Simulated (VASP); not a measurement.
Run report: MoTe$_{2}$, single-point calculation

- system: MoTe$_{2}$ (slab, 3 atoms in the cell)
- method: Kohn-Sham DFT of a periodic cell, PBE, VASP PAW PBE potentials, recommended, no spin polarisation (VASP 6.6.1)

The structure derives from an entry of the Crystallography Open Database. It belongs to a series of runs on one base structure; here: grid = ENCUT=520 k=9x9x1 vacuum=18 LDIPOL=True ISMEAR=0 SIGMA=0.05 EDIFF=1e-07.

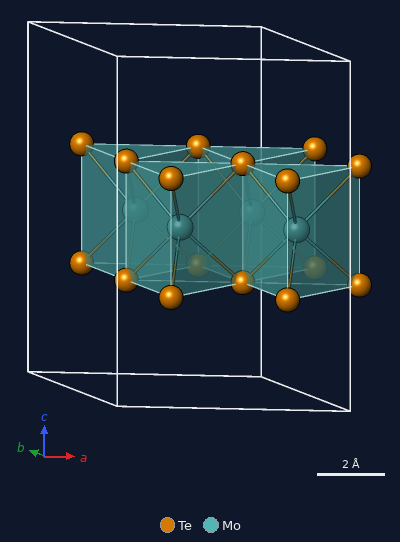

Fig. 1: The structure as given in the input (polyhedral view of the 2 × 2 repeat of the cell, with the vacuum cut short, seen slightly off an axis; polyhedra are completed across the faces of the cell).

**INCAR**
```
SYSTEM = Te2Mo
ALGO     = Normal         ! electronic algorithm
DIPOL    = 0.5 0.5 0.500
EDIFF    = 1E-7           ! SCF threshold, eV
ENCUT    = 520            ! plane-wave cutoff, eV
GGA      = PE             ! functional
IDIPOL   = 3            
ISIF     = 2              ! what is computed and relaxed
ISMEAR   = 0              ! smearing method
LASPH    = .TRUE.         ! aspherical terms in the spheres
LCHARG   = .FALSE.        ! write CHGCAR
LDIPOL   = .TRUE.       
LREAL    = .FALSE.        ! projectors in reciprocal space
LVACPOTAV= .TRUE.       
LVHAR    = .TRUE.       
LWAVE    = .FALSE.        ! write WAVECAR
NBANDS   = 24             ! bands
NELM     = 120            ! most SCF steps
PREC     = Accurate       ! precision mode
SIGMA    = 0.05           ! smearing width, eV
```

**KPOINTS**
```
k-points
0
G
  9 9 1
  0 0 0
```

**POSCAR**
```
Te2Mo
1.0
    3.5182000000      0.0000000000      0.0000000000
   -1.7591000000      3.0468505800      0.0000000000
    0.0000000000      0.0000000000     21.6051888000
Te Mo
2 1
Direct
    0.3333333333      0.6666666667      0.4165665981
    0.3333333333      0.6666666667      0.5834334019
    0.6666666667      0.3333333333      0.5000000000
```

Run on 1 thread of Intel Xeon (Sapphire Rapids), 64 GiB of memory available, shared host.

Run as:
```bash
cat potpaw_PBE.64/Te/POTCAR potpaw_PBE.64/Mo_sv/POTCAR > POTCAR
mpirun -np 1 vasp_std > vasp.out
```

**OSZICAR**
```
N       E                     dE             d eps       ncg     rms          rms(c)
DAV:   1     0.120141284292E+03    0.12014E+03   -0.12448E+04   768   0.826E+02
DAV:   2    -0.976100987892E+01   -0.12990E+03   -0.12330E+03   744   0.174E+02
DAV:   3    -0.184845450708E+02   -0.87235E+01   -0.86118E+01   784   0.372E+01
DAV:   4    -0.186693017263E+02   -0.18476E+00   -0.18469E+00   768   0.559E+00
DAV:   5    -0.186714532223E+02   -0.21515E-02   -0.21514E-02   808   0.678E-01    0.152E+01
DAV:   6    -0.182814884529E+02    0.38996E+00   -0.38441E+00   592   0.946E+00    0.628E+00
DAV:   7    -0.182720336303E+02    0.94548E-02   -0.39683E+00   664   0.794E+00    0.451E+00
DAV:   8    -0.180149146098E+02    0.25712E+00   -0.11816E+00   680   0.470E+00    0.114E+00
DAV:   9    -0.180155964768E+02   -0.68187E-03   -0.65101E-02   760   0.118E+00    0.829E-01
DAV:  10    -0.180116777529E+02    0.39187E-02   -0.15550E-02   744   0.635E-01    0.197E-01
DAV:  11    -0.180113866266E+02    0.29113E-03   -0.65049E-04   792   0.127E-01    0.791E-02
DAV:  12    -0.180114165448E+02   -0.29918E-04   -0.13186E-04   712   0.480E-02    0.464E-02
DAV:  13    -0.180113215062E+02    0.95039E-04   -0.30761E-04   736   0.789E-02    0.518E-02
DAV:  14    -0.180114798691E+02   -0.15836E-03   -0.21289E-05   648   0.195E-02    0.300E-02
DAV:  15    -0.180117327052E+02   -0.25284E-03   -0.40003E-05   608   0.210E-02    0.938E-03
DAV:  16    -0.180118232640E+02   -0.90559E-04   -0.45581E-06   664   0.895E-03    0.531E-03
DAV:  17    -0.180118877058E+02   -0.64442E-04   -0.20329E-06   664   0.599E-03    0.386E-03
DAV:  18    -0.180119077669E+02   -0.20061E-04   -0.31329E-07   608   0.214E-03    0.125E-03
DAV:  19    -0.180119122614E+02   -0.44945E-05   -0.70368E-08   576   0.858E-04    0.617E-04
DAV:  20    -0.180119139537E+02   -0.16923E-05   -0.31665E-08   512   0.519E-04    0.303E-04
DAV:  21    -0.180119141274E+02   -0.17372E-06   -0.23304E-09   456   0.141E-04    0.171E-04
DAV:  22    -0.180119142427E+02   -0.11529E-06   -0.22357E-09   496   0.100E-04    0.521E-05
DAV:  23    -0.180119142908E+02   -0.48078E-07   -0.10641E-10   488   0.397E-05
   1 F= -.18011914E+02 E0= -.18011914E+02  d E =-.661857E-15
```

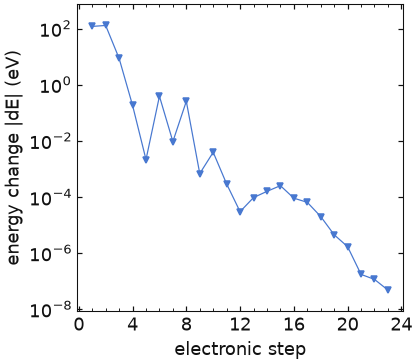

Fig. 2: Convergence of the self-consistent field: energy change |dE| against the electronic step. It takes 23 electronic steps. The density is held fixed in the first few steps, and dE rises again when its update begins.

**Parts of OUTCAR**
```
SYSTEM = Te2Mo
   EDIFF = 1E-7
   ENCUT = 520
   GGA = PE
   ISIF = 2
   ISMEAR = 0
   LASPH = .TRUE.
   LREAL = .FALSE.
   NELM = 120
   PREC = Accurate

 Found     12 irreducible k-points:

 Following reciprocal coordinates:
            Coordinates               Weight
  0.000000  0.000000  0.000000      1.000000
  0.111111  0.000000  0.000000      6.000000
  0.222222  0.000000  0.000000      6.000000
  0.333333  0.000000  0.000000      6.000000
  0.444444  0.000000  0.000000      6.000000
  0.111111  0.111111  0.000000      6.000000
   k-points           NKPTS =     12   k-points in BZ     NKDIM =     12   number of bands    NBANDS=     24
   number of dos      NEDOS =    301   number of ions     NIONS =      3
   total plane-waves  NPLWV = 127008
   dimension x,y,z NGX =    28 NGY =   28 NGZ =  162
   dimension x,y,z NGXF=    56 NGYF=   56 NGZF=  324
   ions per type =               2   1
   NGX,Y,Z   is equivalent  to a cutoff of  13.23, 13.23, 12.47 a.u.
   NGXF,Y,Z  is equivalent  to a cutoff of  26.46, 26.46, 24.93 a.u.
 SYSTEM =  Te2Mo
   PREC   = accura    normal or accurate (medium, high low for compatibility)
   ISTART =      0    job   : 0-new  1-cont  2-samecut
   ICHARG =      2    charge: 1-file 2-atom 10-const
   ISPIN  =      1    spin polarized calculation?
   LNONCOLLINEAR =      F non collinear calculations
   LSORBIT =      F    spin-orbit coupling
   LASPH  =      T    aspherical Exc in radial PAW
   ENCUT  =  520.0 eV  38.22 Ry    6.18 a.u.   6.54  6.54 40.17*2*pi/ulx,y,z
   NELM   =    120;   NELMIN=  2; NELMDL= -5     # of ELM steps
   EDIFF  = 0.1E-06   stopping-criterion for ELM
   LREAL  =      F    real-space projection
   EDIFFG = 0.1E-05   stopping-criterion for IOM
   NSW    =      0    number of steps for IOM
   IBRION =     -1    ionic relax: 0-MD 1-quasi-New 2-CG
   NFREE  =      0    steps in history (QN), initial steepest desc. (CG)
   ISIF   =      2    stress and relaxation
   ISYM   =      2    0-nonsym 1-usesym 2-fastsym
   POTIM  = 0.5000    time-step for ionic-motion
   TEBEG  =    0.0;   TEEND  =   0.0 temperature during run
   PSTRESS=    0.0 pullay stress
   NELECT =      26.0000    total number of electrons
   NUPDOWN=      -1.0000    fix difference up-down
   EMIN   =  10.00;   EMAX   =-10.00  energy-range for DOS
   EFERMI =   0.00;   METHOD = LEGACY
   ISMEAR =     0;   SIGMA  =   0.05  broadening in eV -4-tet -1-fermi 0-gaus
   EFERMI_NEDOS =   21; number of points for ismear=-14 and -15
   IALGO  =     38    algorithm
   IMIX   =      4    mixing-type and parameters
     AMIX     =   0.40;   BMIX     =  1.00
     AMIX_MAG =   1.60;   BMIX_MAG =  1.00
  volume/ion in A,a.u.               =      77.20       520.96
  Fermi-wavevector in a.u.,A,eV,Ry     =   0.789750  1.492410  8.486012  0.623704
  Thomas-Fermi vector in A             =   1.894954
   LORBIT       =      0    0 simple, 1 ext, 2 COOP (PROOUT), +10 PAW based schemes
   GGA     = PE    functional components
   LHFCALC =     F    Hartree Fock is set to
   AEXX    =    0.0000 exact exchange contribution
   IVDW    =     0    specifies the selected vdW correction
   LEPSILON=     F    determine dielectric tensor
   LRPA    =     F    only Hartree local field effects (RPA)
 non-spin polarized calculation
 Gauss-broadening in eV      SIGMA  =   0.05
  energy-cutoff  :      520.00
  volume of cell :      231.60
 maximum number of plane-waves:      6309
 NGX is ok and might be reduce to    28
   NGX = 13   NGY = 13   NGZ = 81

 number of electron      26.0000004 magnetization

 dipolmoment           0.000000      0.000000      0.000000 electrons x Angstroem

 Free energy of the ion-electron system (eV)
  ---------------------------------------------------
  ext. energy  EPLUGINS =         0.00000000
  ---------------------------------------------------
  free energy    TOTEN  =       -18.01191429 eV

  energy without entropy =      -18.01191429  energy(sigma->0) =      -18.01191429

 E-fermi :  -0.4489     XC(G=0):  -3.9035     alpha+bet : -4.4446

 val. band max:       -0.7119252260   @ k =   0.3333   0.3333   0.0000
 cond. band min:       0.4320747408   @ k =   0.3333   0.3333   0.0000
 fundamental gap:      1.1439999669
 Fermi energy:        -0.4488564032

 k-point     1 :       0.0000    0.0000    0.0000
  band No.  band energies     occupation
      1     -61.3595      2.00000
      2     -35.5287      2.00000
      3     -35.4006      2.00000
      4     -35.4006      2.00000
      5     -13.3815      2.00000
      6     -12.4191      2.00000
      7      -5.7320      2.00000
      8      -2.4852      2.00000
      9      -2.3618      2.00000
     10      -2.3618      2.00000
     11      -1.5708      2.00000
     12      -1.5708      2.00000
     13      -1.2197      2.00000
     14       2.4666      0.00000
     15       2.4666      0.00000
     16       2.7591      0.00000
     17       2.7591      0.00000
     18       3.4722      0.00000
     19       3.7735      0.00000
     20       4.4414      0.00000
     21       5.5014      0.00000
     22       5.5483      0.00000
     23       6.3453      0.00000
     24       7.4844      0.00000

 k-point     2 :       0.1111    0.0000    0.0000
  band No.  band energies     occupation
      1     -61.3583      2.00000
      2     -35.5253      2.00000
      3     -35.4160      2.00000
      4     -35.4042      2.00000
      5     -13.2087      2.00000
      6     -12.2992      2.00000
      7      -5.5445      2.00000
      8      -2.7880      2.00000
      9      -2.7358      2.00000
     10      -2.2189      2.00000
     11      -1.7916      2.00000
     12      -1.4625      2.00000
     13      -1.2353      2.00000
     14       1.8477      0.00000
     15       1.8757      0.00000
     16       2.3973      0.00000
     17       2.6040      0.00000
     18       3.7305      0.00000
     19       3.9830      0.00000
     20       4.6619      0.00000
     21       5.6991      0.00000
     22       6.1363      0.00000
     23       6.5707      0.00000
     24       7.8497      0.00000

 k-point     3 :       0.2222    0.0000    0.0000
  band No.  band energies     occupation
      1     -61.3554      2.00000
      2     -35.5168      2.00000
      3     -35.4547      2.00000
      4     -35.4132      2.00000
      5     -12.7205      2.00000
      6     -11.9620      2.00000
      7      -5.0791      2.00000
      8      -3.6561      2.00000
      9      -3.4557      2.00000
     10      -2.2681      2.00000
     11      -1.8341      2.00000
     12      -1.7360      2.00000
     13      -1.4337      2.00000
     14       0.9195      0.00000
     15       1.4946      0.00000
     16       1.6885      0.00000
     17       2.8432      0.00000
     18       4.2424      0.00000
     19       4.5740      0.00000
     20       5.2182      0.00000
     21       6.2379      0.00000
     22       6.3271      0.00000
     23       6.8315      0.00000
     24       7.0645      0.00000

 k-point     4 :       0.3333    0.0000    0.0000
  band No.  band energies     occupation
      1     -61.3521      2.00000
      2     -35.5070      2.00000
      3     -35.4983      2.00000
      4     -35.4235      2.00000
      5     -12.0310      2.00000
      6     -11.4955      2.00000
      7      -5.1797      2.00000
      8      -4.4248      2.00000
      9      -4.2208      2.00000
     10      -2.7178      2.00000
     11      -2.1725      2.00000
     12      -1.6997      2.00000
     13      -1.3518      2.00000
     14       0.7877      0.00000
     15       1.0907      0.00000
     16       1.9878      0.00000
     17       2.9904      0.00000
     18       4.8591      0.00000
     19       5.1516      0.00000
     20       5.3153      0.00000
     21       5.9103      0.00000
     22       6.0996      0.00000
     23       6.8310      0.00000
     24       7.0982      0.00000

 k-point     5 :       0.4444    0.0000    0.0000
  band No.  band energies     occupation
      1     -61.3500      2.00000
      2     -35.5266      2.00000
      3     -35.5006      2.00000
      4     -35.4301      2.00000
      5     -11.4372      2.00000
      6     -11.1134      2.00000
      7      -6.0399      2.00000
      8      -5.2063      2.00000
      9      -4.0698      2.00000
     10      -2.9759      2.00000
     11      -2.3461      2.00000
     12      -1.5330      2.00000
     13      -1.0139      2.00000
     14       0.7914      0.00000
     15       1.0202      0.00000
     16       2.5395      0.00000
     17       3.0400      0.00000
     18       3.5389      0.00000
     19       5.2497      0.00000
     20       5.7431      0.00000
     21       6.1094      0.00000
     22       6.7862      0.00000
     23       7.3506      0.00000
     24       7.4577      0.00000

 k-point     6 :       0.1111    0.1111    0.0000
  band No.  band energies     occupation
      1     -61.3563      2.00000
      2     -35.5194      2.00000
      3     -35.4417      2.00000
      4     -35.4119      2.00000
      5     -12.8776      2.00000
      6     -12.0700      2.00000
      7      -5.2097      2.00000
      8      -3.3420      2.00000
      9      -3.1610      2.00000
     10      -2.4084      2.00000
     11      -2.0199      2.00000
     12      -1.3546      2.00000
     13      -1.3241      2.00000
     14       1.1322      0.00000
     15       1.3615      0.00000
     16       1.7279      0.00000
     17       2.7496      0.00000
     18       4.1068      0.00000
     19       4.3919      0.00000
     20       5.0533      0.00000
     21       6.0838      0.00000
     22       6.6328      0.00000
     23       7.2510      0.00000
     24       7.5424      0.00000

 [... further k-points ...]

------------------------ aborting loop because EDIFF is reached ----------------------------------------

  FORCE on cell =-STRESS in cart. coord.  units (eV):
  Direction    XX          YY          ZZ          XY          YZ          ZX
  --------------------------------------------------------------------------------------
  -------------------------------------------------------------------------------------
  Total        1.0800718      1.0800718      0.9838651      0.0000000     -0.0000000      0.0000000
  in kB        7.4719415      7.4719415      6.8063829      0.0000000     -0.0000000      0.0000000
  external PRESSURE =       7.2500886 kB  Pullay stress =       0.0000000 kB

 VOLUME and BASIS-vectors are now :
 -----------------------------------------------------------------------------
  energy-cutoff  :      520.00
  volume of cell :      231.60
      direct lattice vectors                 reciprocal lattice vectors
     3.518200000  0.000000000  0.000000000     0.284236257  0.164103879  0.000000000
    -1.759100000  3.046850580  0.000000000     0.000000000  0.328207759  0.000000000
     0.000000000  0.000000000 21.605188800     0.000000000  0.000000000  0.046285178

 POSITION                                       TOTAL-FORCE (eV/Angst)
 -----------------------------------------------------------------------------------
     -0.00000      2.03123      9.00000         0.000000     -0.000000     -0.275962
     -0.00000      2.03123     12.60519         0.000000     -0.000000      0.275962
      1.75910      1.01562     10.80259        -0.000000      0.000000      0.000000
 -----------------------------------------------------------------------------------
    total drift:                               -0.000000      0.000000      0.000000

  FREE ENERGIE OF THE ION-ELECTRON SYSTEM (eV)
  ---------------------------------------------------
  free  energy   TOTEN  =       -18.0119142908 eV

  energy  without entropy=      -18.0119142908  energy(sigma->0) =      -18.01191429

 vacuum level on the upper side and lower side of the slab         4.161         4.161
```

**CONTCAR**
```
Te2Mo
   1.00000000000000
     3.5182000000000002    0.0000000000000000    0.0000000000000000
    -1.7591000000000001    3.0468505800000001    0.0000000000000000
     0.0000000000000000    0.0000000000000000   21.6051888000000005
  Te              Mo
     2     1
Direct
     0.3333333332999970    0.6666666667000030    0.4165665980999975
     0.3333333332999970    0.6666666667000030    0.5834334019000025
     0.6666666667000030    0.3333333332999970    0.5000000000000000

  0.00000000E+00  0.00000000E+00  0.00000000E+00
  0.00000000E+00  0.00000000E+00  0.00000000E+00
  0.00000000E+00  0.00000000E+00  0.00000000E+00
```

**Key numbers**

- outcome: converged
- electrons treated: 26
- free energy: −18.0119 eV
- Fermi energy: −0.449 eV
- gap on the k-point mesh: 1.14 eV
- largest force (length of the vector): 0.276 eV/Å
- wall time: 76 s
- peak memory: 0.36 GiB

**Notes**

Settings chosen away from the usual ones: grid = ENCUT=520 k=9x9x1 vacuum=18 LDIPOL=True ISMEAR=0 SIGMA=0.05 EDIFF=1e-07. The settings depart from the standard set-up of this series, which can bear on the numbers.
